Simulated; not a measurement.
# Geometry relaxation of CHCl$_{2}$Si (charge +1)

CHCl$_{2}$Si, charge +1, computed with RKS PBE0-D4/def2-TZVP.

Figures and captions count atoms from 1; the log counts them from 0 in places.

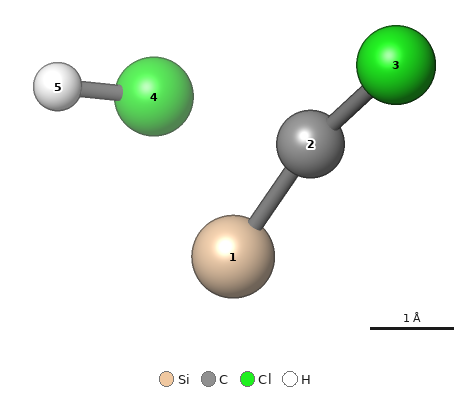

**Figure 1.** The input geometry (ball-and-stick view, seen at a tilt; atoms are numbered from 1 in the order of the input). Bond lengths as drawn: Cl–H 1.32 Å, C–Cl 1.60 Å and C–Si 1.78 Å.

**Summary**

| quantity | value |
| --- | --- |
| outcome | converged |
| total energy | −33953.1024 eV |
| mean-field energy | −33952.9785 eV |
| dispersion energy | −0.1239 eV |
| SCF solution under orbital rotations | stable |
| largest force (length of the vector) at the end | 0.005 eV/Å |
| hardware | 2 threads of Arm Neoverse V2, 23 GiB of memory available, shared host |
| wall time | 24 s (CPU time 46 s) |
| peak memory | 0.33 GiB |

**Input file**
```yaml
crystal:
  periodic: [false, false, false]
  atoms:
    - {symbol: Si, position_ang: [0.684968, 0.878306, -0.318626]}
    - {symbol: C, position_ang: [-0.050928, -0.348532, 0.742687]}
    - {symbol: Cl, position_ang: [-0.763118, -1.163412, 1.926013]}
    - {symbol: Cl, position_ang: [0.636953, -1.131301, -1.802197]}
    - {symbol: H, position_ang: [1.910494, -1.462519, -1.805657]}
basis:
  gaussian: {orbitals: def2-TZVP}
total_charge: 1
hamiltonian: {xc: pbe0, dispersion: d4}
relax: {f_tol: 0.005, max_steps: 200}
```

Launched with:
```bash
dft run in.yaml --threads 2 --pin off --events-out ev --progress --plain --max-ram 4352MiB
```

**What the program printed**
```
Functional definition: PBE0
  name "PBE0"
  cite "Adamo & Barone, J. Chem. Phys. 110, 6158 (1999) doi:10.1063/1.478522"
  cite "Perdew, Burke & Ernzerhof, Phys. Rev. Lett. 77, 3865 (1996) doi:10.1103/PhysRevLett.77.3865"
  parent pbe
  parameter a = 0.25
  parameter kappa = 0.804
  parameter beta = 0.06672455060314922
  exchange = (1 - a)*pbe_x(kappa = kappa, mu = beta*pi^2/3) + a*exact_x
  correlation = pbe_c(beta = beta)
1028 factors; their error is unknown
mean field evaluation 1: about -33941.5980 eV, gradient 6.4e1 eV
mean field evaluation 2: about -33908.2292 eV, gradient 1.1e2 eV
mean field evaluation 4: about -33952.7842 eV, gradient 4.5e0 eV
mean field evaluation 8: about -33952.8262 eV, gradient 1.8e-1 eV
mean field evaluation 16: about -33952.9346 eV, gradient 6.6e-4 eV
mean field -33952.93462774 eV, -1247.7473334438 hartree, gradient 5.9e-5 eV, S^2 0.000000; 0 other end points of the search recorded, 0 dependent functions left out
the calculation of the forces begins
reference -33952.93465373 eV, -1247.7473343987 hartree; 27, 27 occupied and 121, 121 virtual orbitals, 1028 factors
relax step   1: F+E_penalty+E_count = -33953.05693330 eV  Δ(F+E_penalty+E_count) = +0.000e0 eV  max|allowed force component| = 7.506e-1 eV/Å  Δτ_max = 0.0000 Å  (33 SCF iters, accepted)
these checks for a lower state are left out or cut short: starts, cluster_reference, orbital_swaps, neighbouring_geometries, increment
1028 factors; their error is unknown
mean field -33952.96323679 eV, -1247.7483848068 hartree, gradient 1.7e-5 eV, S^2 0.000000; 0 other end points of the search recorded, 0 dependent functions left out
the calculation of the forces begins
reference -33952.96326249 eV, -1247.7483857514 hartree; 27, 27 occupied and 121, 121 virtual orbitals, 1028 factors
relax step   2: F+E_penalty+E_count = -33953.08685715 eV  Δ(F+E_penalty+E_count) = -2.992e-2 eV  max|allowed force component| = 4.181e-1 eV/Å  Δτ_max = 0.0569 Å  (37 SCF iters, accepted)
these checks for a lower state are left out or cut short: starts, cluster_reference, orbital_swaps, neighbouring_geometries, increment
1028 factors; their error is unknown
mean field evaluation 32: about -33952.9675 eV, gradient 9.4e-4 eV
mean field -33952.96751412 eV, -1247.7485419961 hartree, gradient 1.7e-5 eV, S^2 0.000000; 0 other end points of the search recorded, 0 dependent functions left out
the calculation of the forces begins
reference -33952.96753971 eV, -1247.7485429363 hartree; 27, 27 occupied and 121, 121 virtual orbitals, 1028 factors
relax step   3: F+E_penalty+E_count = -33953.09222288 eV  Δ(F+E_penalty+E_count) = -5.366e-3 eV  max|allowed force component| = 2.732e-1 eV/Å  Δτ_max = 0.0595 Å  (37 SCF iters, accepted)
these checks for a lower state are left out or cut short: starts, cluster_reference, orbital_swaps, neighbouring_geometries, increment
1028 factors; their error is unknown
mean field -33952.97663493 eV, -1247.7488771796 hartree, gradient 1.6e-5 eV, S^2 0.000000; 0 other end points of the search recorded, 0 dependent functions left out
the calculation of the forces begins
reference -33952.97666059 eV, -1247.7488781225 hartree; 27, 27 occupied and 121, 121 virtual orbitals, 1028 factors
relax step   4: F+E_penalty+E_count = -33953.10040739 eV  Δ(F+E_penalty+E_count) = -8.185e-3 eV  max|allowed force component| = 1.438e-1 eV/Å  Δτ_max = 0.0849 Å  (36 SCF iters, accepted)
these checks for a lower state are left out or cut short: starts, cluster_reference, orbital_swaps, neighbouring_geometries, increment
1028 factors; their error is unknown
mean field -33952.97808924 eV, -1247.7489306244 hartree, gradient 2.2e-5 eV, S^2 0.000000; 0 other end points of the search recorded, 0 dependent functions left out
the calculation of the forces begins
reference -33952.97811489 eV, -1247.7489315671 hartree; 27, 27 occupied and 121, 121 virtual orbitals, 1028 factors
relax step   5: F+E_penalty+E_count = -33953.10195790 eV  Δ(F+E_penalty+E_count) = -1.551e-3 eV  max|allowed force component| = 5.605e-2 eV/Å  Δτ_max = 0.0182 Å  (37 SCF iters, accepted)
these checks for a lower state are left out or cut short: starts, cluster_reference, orbital_swaps, neighbouring_geometries, increment
1028 factors; their error is unknown
mean field -33952.97844924 eV, -1247.7489438542 hartree, gradient 2.5e-5 eV, S^2 0.000000; 0 other end points of the search recorded, 0 dependent functions left out
the calculation of the forces begins
reference -33952.97847488 eV, -1247.7489447966 hartree; 27, 27 occupied and 121, 121 virtual orbitals, 1028 factors
relax step   6: F+E_penalty+E_count = -33953.10236858 eV  Δ(F+E_penalty+E_count) = -4.107e-4 eV  max|allowed force component| = 8.224e-3 eV/Å  Δτ_max = 0.0137 Å  (36 SCF iters, accepted)
these checks for a lower state are left out or cut short: starts, cluster_reference, orbital_swaps, neighbouring_geometries, increment
1028 factors; their error is unknown
mean field -33952.97844617 eV, -1247.7489437415 hartree, gradient 2.4e-5 eV, S^2 0.000000; 0 other end points of the search recorded, 0 dependent functions left out
the calculation of the forces begins
reference -33952.97847182 eV, -1247.7489446838 hartree; 27, 27 occupied and 121, 121 virtual orbitals, 1028 factors
relax step   7: F+E_penalty+E_count = -33953.10239258 eV  Δ(F+E_penalty+E_count) = -2.400e-5 eV  max|allowed force component| = 4.594e-3 eV/Å  Δτ_max = 0.0031 Å  (37 SCF iters, accepted)
1028 factors; their error is unknown
mean field evaluation 64: about -33952.8688 eV, gradient 1.6e-1 eV
```

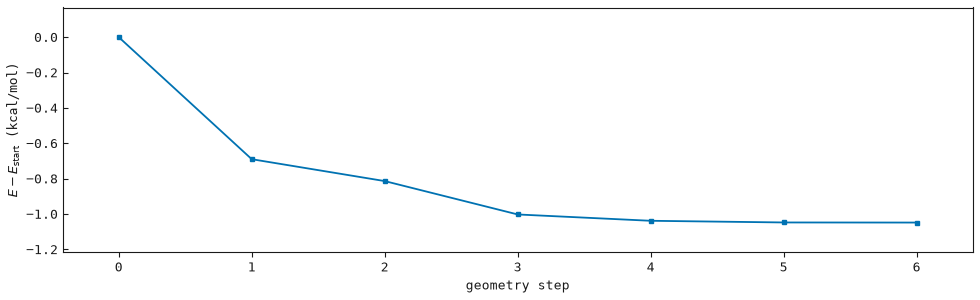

**Figure 2.** Progress of the relaxation, step by step (the first geometry is step 0 here and step 1 in the log).

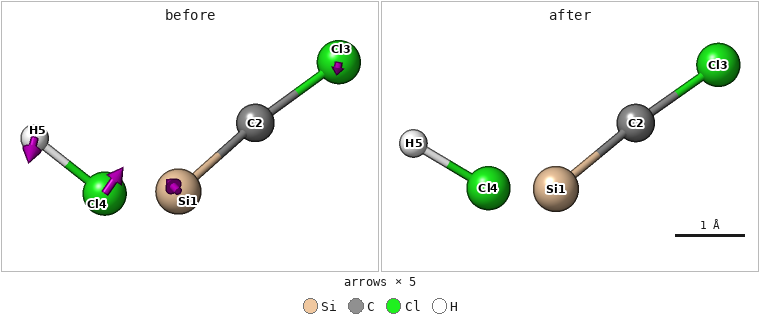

**Figure 3.** Before (left) and after (right) the relaxation, at one scale (ball-and-stick view, seen at a tilt). The pink arrows give the displacements, magnified 5 times. Over 6 geometry steps the energy falls by 1.05 kcal/mol. The largest force component goes from 0.75 to 0.0046 eV/Å. The largest move after the best rigid fit is that of Cl4, 0.096 Å. By element the largest moves are Cl 0.096 Å, H 0.087 Å, Si 0.072 Å, C 0.013 Å. Distances before and after: Si1–C2 1.781 → 1.754 Å, C2–Cl3 1.604 → 1.578 Å, Cl4–H5 1.316 → 1.296 Å. Among the angles that change: Si1–C2–Cl3 166.7° → 169.6°. (Atoms are counted from 1 in the order of the input.)

```
mean field -33952.97844617 eV, -1247.7489437415 hartree, gradient 2.7e-5 eV, S^2 0.000000; 1 other end points of the search recorded, 0 dependent functions left out
the calculation of the forces begins
reference -33952.97847182 eV, -1247.7489446838 hartree; 27, 27 occupied and 121, 121 virtual orbitals, 1028 factors
Total energy: -33953.10241822 eV, -1247.7534996302 hartree
Atom 0 at     0.712293     0.812565    -0.332359 Å, force     0.001470    -0.000012    -0.001366 eV/Å
Atom 1 at    -0.051541    -0.337938     0.749764 Å, force     0.000557     0.004594    -0.001056 eV/Å
Atom 2 at    -0.779742    -1.147004     1.892285 Å, force    -0.001286    -0.004043     0.000536 eV/Å
Atom 3 at     0.634498    -1.164017    -1.712134 Å, force     0.001963    -0.001638     0.002444 eV/Å
Atom 4 at     1.902862    -1.391064    -1.855336 Å, force    -0.002704     0.001099    -0.000558 eV/Å
Dipole moment:     0.352442    -0.035529    -0.215355 e Å
```

**Trajectory as extended XYZ (Å, eV, eV/Å), 7 frames, from step=1 to step=7**
```
5
Properties=species:S:1:pos:R:3:forces:R:3 step=1 energy=-33953.05693
Si    0.6850    0.8783   -0.3186   -0.2275  -0.6777   0.1466
C    -0.0509   -0.3485    0.7427   -0.1739   0.0257   0.3850
Cl   -0.7631   -1.1634    1.9260    0.4245   0.4178  -0.7506
Cl    0.6370   -1.1313   -1.8022    0.5381   0.0660   0.2098
H     1.9105   -1.4625   -1.8057   -0.5613   0.1682   0.0091
5
Properties=species:S:1:pos:R:3:forces:R:3 step=2 energy=-33953.08686
Si    0.7003    0.8492   -0.3382   -0.1333  -0.3802   0.1077
C    -0.0194   -0.3571    0.7359   -0.1917   0.0830   0.2377
Cl   -0.7691   -1.1597    1.8898    0.2894   0.2057  -0.4181
Cl    0.6144   -1.1469   -1.7607    0.3229   0.0718   0.1053
H     1.8921   -1.4130   -1.7845   -0.2874   0.0197  -0.0326
5
Properties=species:S:1:pos:R:3:forces:R:3 step=3 energy=-33953.09222
Si    0.7216    0.8322   -0.3331   -0.1061  -0.1058   0.0220
C    -0.0643   -0.3522    0.6971    0.0493   0.1695   0.2732
Cl   -0.7389   -1.1611    1.8797    0.0146   0.0012  -0.1781
Cl    0.6165   -1.1415   -1.7075    0.0629  -0.0356  -0.0929
H     1.8835   -1.4049   -1.7941   -0.0208  -0.0292  -0.0243
5
Properties=species:S:1:pos:R:3:forces:R:3 step=4 energy=-33953.10041
Si    0.7199    0.7993   -0.3246    0.0448   0.1150  -0.1039
C    -0.0767   -0.3303    0.7464    0.0054  -0.1438   0.1002
Cl   -0.7756   -1.1415    1.9055   -0.0365   0.0202  -0.0122
Cl    0.6408   -1.1694   -1.7127    0.0140  -0.0025   0.0075
H     1.9100   -1.3855   -1.8723   -0.0277   0.0111   0.0085
5
Properties=species:S:1:pos:R:3:forces:R:3 step=5 energy=-33953.10196
Si    0.7151    0.8093   -0.3293    0.0068   0.0294  -0.0370
C    -0.0631   -0.3360    0.7450    0.0079  -0.0443   0.0560
Cl   -0.7745   -1.1460    1.8982   -0.0100   0.0115  -0.0247
Cl    0.6360   -1.1628   -1.7156    0.0159  -0.0024   0.0033
H     1.9049   -1.3920   -1.8562   -0.0206   0.0058   0.0023
5
Properties=species:S:1:pos:R:3:forces:R:3 step=6 energy=-33953.10237
Si    0.7110    0.8133   -0.3329    0.0021  -0.0008   0.0034
C    -0.0507   -0.3381    0.7503   -0.0003   0.0051  -0.0082
Cl   -0.7792   -1.1475    1.8924    0.0005  -0.0030   0.0007
Cl    0.6345   -1.1620   -1.7145    0.0044  -0.0050   0.0039
H     1.9028   -1.3932   -1.8531   -0.0068   0.0038   0.0002
5
Properties=species:S:1:pos:R:3:forces:R:3 step=7 energy=-33953.10239
Si    0.7123    0.8126   -0.3324    0.0015   0.0000  -0.0014
C    -0.0515   -0.3379    0.7498    0.0006   0.0046  -0.0011
Cl   -0.7797   -1.1470    1.8923   -0.0013  -0.0040   0.0005
Cl    0.6345   -1.1640   -1.7121    0.0020  -0.0016   0.0024
H     1.9029   -1.3911   -1.8553   -0.0027   0.0011  -0.0006
```

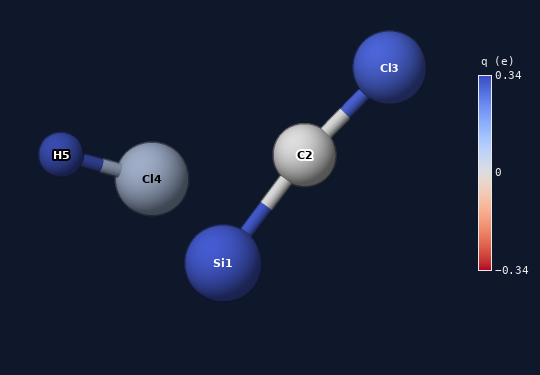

**Figure 4.** Mulliken charges, as the colour of each atom (ball-and-stick view, seen at a tilt; atoms are numbered from 1 in the order of the input). By element: Si +0.32, C 0.00, Cl +0.05 to +0.30 and H +0.32 e.
